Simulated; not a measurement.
# Relaxation around As on the Si site in Si₃N₄

As on the Si site in Si₃N₄, a crystal with space group P6₃/m: charge state +1, in a supercell of 126 atoms. The atoms were relaxed with PBEsol.

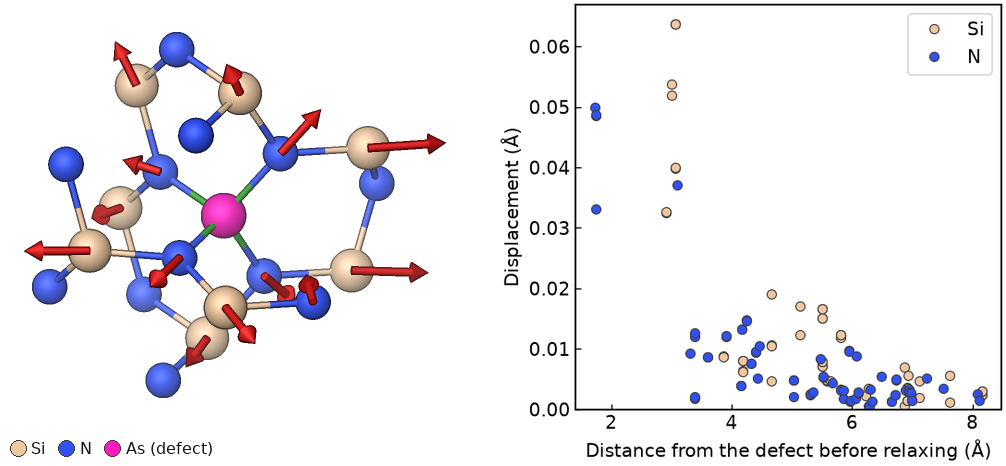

Left: the surroundings of the defect before relaxing, with arrows 24 times as long as the displacements. Right: how far each other atom moves.

The nearest neighbours of the As atom are four N. Their distance from it grows from 1.74 to 1.78 Å on average. The largest displacement of another atom is 0.06 Å; beyond 4.4 Å, half the shortest distance between a defect and its periodic image, no atom moves by more than 0.02 Å.

Cost of the run (relaxation of atoms, PBEsol, Si53AsN72, 126 atoms, charge +1, k-mesh 1×1×1, cutoff 420 eV): 2.8 min of wall time on 4 threads of Arm Neoverse V1, shared host.
